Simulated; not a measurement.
# BaSbPt: energies, forces and stress near the listed structure

Aim: see how energy, forces, stress and gap of BaSbPt answer to moves of single atoms, distortions that keep the symmetry. Nothing is relaxed unless a step says so.

Computed with an electronic-structure code (DFT PBEsol, scalar-relativistic, plane waves, PAW, unless a step's input says otherwise).

### 1 The starting structure

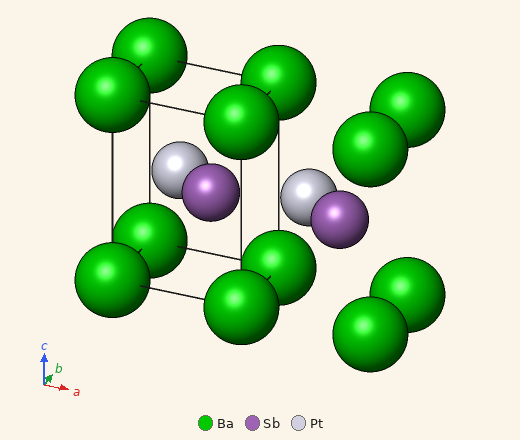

Start, viewed slightly off an axis; barium green, antimony purple, platinum light grey. 2×1×1 cells are drawn. Atoms on the faces are drawn again on the opposite ones.

Structure file:

```
Ba Sb Pt
1.0
     4.56800    0.00000    0.00000
    -2.28400    3.95600    0.00000
     0.00000    0.00000    4.98641
Ba Sb Pt
1 1 1
Direct
  0.00000 0.00000 0.00000
  0.66667 0.33333 0.50000
  0.33333 0.66667 0.50000
```

The structure comes from the Materials Project (structure only).

### 2 A single atom displaced

The change: atom 3 (Pt) moved by 0.09 Å.

input.yaml

```yaml
crystal:
  lattice:
    - [4.5679976171, 0.0, 0.0]
    - [-2.2839988085, 3.9560019808, 0.0]
    - [0.0, 0.0, 4.98640666]
  atoms:
    - { symbol: Ba, position: [0.0, 0.0, 0.0] }
    - { symbol: Sb, position: [0.66666667, 0.33333333, 0.5] }
    - { symbol: Pt, position: [0.3281612403, 0.6521368492, 0.4862446036] }
basis:
  ecutwfc: 420
kpoints:
  mp_grid: { grid: [9, 9, 8] }
hamiltonian:
  xc: pbesol
scf:
  occupations: { method: gaussian, width: 0.1 }
output:
  forces: true
  stress: true
  eigenvalues: true
  write_density: true
  write_potential: true
  elf: true
  volumetric_format: npy
```

The run is started by

```console
$ dft run input.yaml --threads 1 --pin off --max-ram 1331MiB --backend cpu --events-out ev --progress --plain --runs-dir out
```

What it wrote, shortened:

```text
Warning: RAYON_NUM_THREADS=1 ignored (pool sized by the plan → 1); use --threads N
[...]
Pseudopotentials: kind: paw
Pseudopotential: Ba, paw, valence charge 10, recommended cutoff 420 eV (normal), Ba.paw
Pseudopotential: Sb, paw, valence charge 15, recommended cutoff 420 eV (normal), Sb.paw
Pseudopotential: Pt, paw, valence charge 18, recommended cutoff 420 eV (normal), Pt.paw
Functional definition: PBEsol
[...]
Crystal: 3 atoms, lattice volume = 90.109 Å³
Basis set: ecut = 420 eV, 1787 PW (Γ), exchange–correlation on 64×64×72 points (8 copies of the dense FFT grid, shifted against one another)
Bands: 26, of which v1, the nominal top of the filled ones, is band 22 counted from 1 (21 counted from 0)
Symmetry: 1 space group operations
Space group: P1 (ITA 1), of the structure as read, at distance tolerance 4.5e-5 Å
k-points: 325 of 648 (time reversal used)
[...]
SCF iter   1: F=—  HF=-24657.264896 eV  |F-HF|=—  |Δ(HF+E_count)|=         —  Δρ=3.66e-3  dr2=1.08e-2  ethr=1.77e-3  ⟨swp⟩=7.4  Hψ=41880  notcnv=0
[...]
SCF iter   8: F=-24657.261678 eV  HF=-24657.261678 eV  |F-HF|=2.33e-8  |Δ(HF+E_count)|=   1.14e-7  Δρ=5.30e-6  dr2=6.22e-8  ethr=2.33e-10  ⟨swp⟩=11.3  Hψ=70275  notcnv=0
[...]
SCF converged after 8 iterations
Free energy (F): -24657.261678 eV
[...]
E sigma→0 (E₀):  -24657.255696 eV
Entropy (-TS):   -0.011964 eV (-3.988 meV/atom)
Fermi energy:    10.757247 eV
[...]
--- Forces (eV/Å), atoms counted from 1 ---
  atom   1  Ba     0.00255970    -0.02257626    -0.04450543
  atom   2  Sb     0.08472400    -0.39518289    -0.01770480
  atom   3  Pt    -0.08728491     0.41776921     0.06218446
[...]
--- Stress (GPa, compression-positive) ---
       -1.261668      -0.159539       0.008315
       -0.159539      -2.958296      -0.030729
        0.008314      -0.030729      -2.346304
  P = ⅓ Tr σ = -2.1888 GPa (-21.888 kbar)
--- Band table (eV; the first three rows and the last of 325) ---
  k-point 0: bands = ["-86.9317", "-41.2532", "-41.2076", "-40.9701", "-17.5290", "-17.5262", "-17.5045", "-17.4993", "-17.4964", "-16.7143", "-1.9322", "-1.8302", "-1.8254", "0.7162", "6.6607", "6.6689", "8.0445", "8.4156", "8.4471", "9.8968", "11.6528", "11.8491", "12.0222", "12.6757", [...]
[...]
```

Run time: 2 min. Hardware: 1 thread of an x86-64 CPU, shared host; peak memory 0.94 GiB.

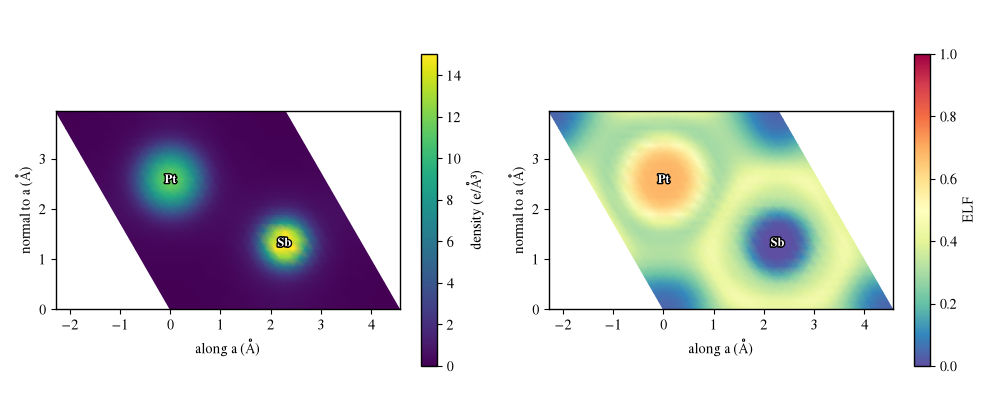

Density (left) and ELF (right) in a lattice plane of the grid's cell (edges 4.57 and 4.57 Å, at 0.486 of the third edge), which holds Sb and Pt. Only atoms in the plane are labelled; the density scale stops at 15.03 e/Å³. Both are smooth fields of the valence electrons: close to the nuclei they are not physical.

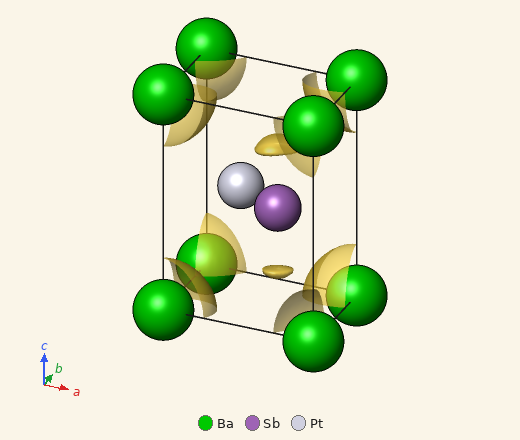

Surface of ELF = 0.68, drawn in one cell.

Outside the cores ELF peaks at 0.74 beside Sb, off the lines to its neighbours, 1.5 Å from Sb.

### 3 A change within the space group

What differs from the listed cell: strain xx, yy, zz, yz, xz, xy = -0.7, -0.7, -3.7, +0.0, +0.0, +0.0 %.

input.yaml

```yaml
crystal:
  lattice:
    - [4.5367525134, 0.0, 0.0]
    - [-2.2683762566, 3.9289429273, 0.0]
    - [0.0, 0.0, 4.8027074386]
  atoms:
    - { symbol: Ba, position: [0.0, 0.0, 0.0] }
    - { symbol: Sb, position: [0.66666667, 0.33333333, 0.5] }
    - { symbol: Pt, position: [0.33333333, 0.66666667, 0.5] }
basis:
  ecutwfc: 420
kpoints:
  mp_grid: { grid: [12, 12, 8] }
hamiltonian:
  xc: pbesol
scf:
  occupations: { method: gaussian, width: 0.1 }
output:
  forces: true
  stress: true
  eigenvalues: true
```

The run is started by

```console
$ dft run input.yaml --threads 1 --pin off --max-ram 1331MiB --backend cpu --events-out ev --progress --plain --runs-dir out
```

What it wrote, shortened:

```text
Warning: RAYON_NUM_THREADS=1 ignored (pool sized by the plan → 1); use --threads N
[...]
Pseudopotentials: kind: paw
Pseudopotential: Ba, paw, valence charge 10, recommended cutoff 420 eV (normal), Ba.paw
Pseudopotential: Sb, paw, valence charge 15, recommended cutoff 420 eV (normal), Sb.paw
Pseudopotential: Pt, paw, valence charge 18, recommended cutoff 420 eV (normal), Pt.paw
Functional definition: PBEsol
[...]
Crystal: 3 atoms, lattice volume = 85.607 Å³
Basis set: ecut = 420 eV, 1691 PW (Γ), exchange–correlation on 64×64×72 points (8 copies of the dense FFT grid, shifted against one another)
Bands: 26, of which v1, the nominal top of the filled ones, is band 22 counted from 1 (21 counted from 0)
Symmetry: 12 space group operations
Space group: P-6m2 (ITA 187), of the structure as read, at distance tolerance 4.4e-5 Å
k-points: 95 of 1152 (time reversal used)
[...]
SCF iter   1: F=—  HF=-24657.307068 eV  |F-HF|=—  |Δ(HF+E_count)|=         —  Δρ=3.67e-3  dr2=1.07e-2  ethr=1.77e-3  ⟨swp⟩=7.3  Hψ=12197  notcnv=0
[...]
SCF iter   8: F=-24657.303463 eV  HF=-24657.303463 eV  |F-HF|=1.31e-8  |Δ(HF+E_count)|=  1.53e-10  Δρ=4.07e-6  dr2=2.49e-8  ethr=2.33e-10  ⟨swp⟩=7.6  Hψ=13381  notcnv=0
[...]
SCF converged after 8 iterations
Free energy (F): -24657.303463 eV
[...]
E sigma→0 (E₀):  -24657.297272 eV
Entropy (-TS):   -0.012383 eV (-4.128 meV/atom)
Fermi energy:    11.445196 eV
[...]
--- Forces (eV/Å), atoms counted from 1 ---
  atom   1  Ba     0.00000000    -0.00000000    -0.00000000
  atom   2  Sb     0.00000000     0.00000000     0.00000000
  atom   3  Pt    -0.00000000    -0.00000000    -0.00000000
[...]
--- Stress (GPa, compression-positive) ---
        0.549657       0.000000       0.000000
        0.000000       0.549657       0.000000
        0.000000       0.000000       0.418777
  P = ⅓ Tr σ = 0.5060 GPa (5.060 kbar)
--- Band table (eV; the first three rows and the last of 95) ---
[... band rows left out ...]
[...]
```

It took 27 s on 1 thread of an x86-64 CPU, shared host; peak memory 0.58 GiB.

### 4 Results

```
step                             case  energy (meV/atom)  pressure (GPa)  largest force (eV/Å)  gap on the mesh (eV)
   2          a single atom displaced               +0.0            -2.2                  0.43                  0.00
   3  a change within the space group             -13.9*             0.5                  0.00                  0.00
```

Energies are counted from step 2, with the smearing taken to zero; a star marks another k mesh, which can shift energies by itself, so starred rows don't rank against the others. A gap of 0.00 means none on the mesh at this level.

**Reading.** Among the distorted cells of the listed formula and level the largest force, 0.43 eV/Å, acts on Pt3 in step 2. The distorted cells of the listed formula and level show no gap on the mesh. The runs treat Pt, Sb without spin-orbit coupling.
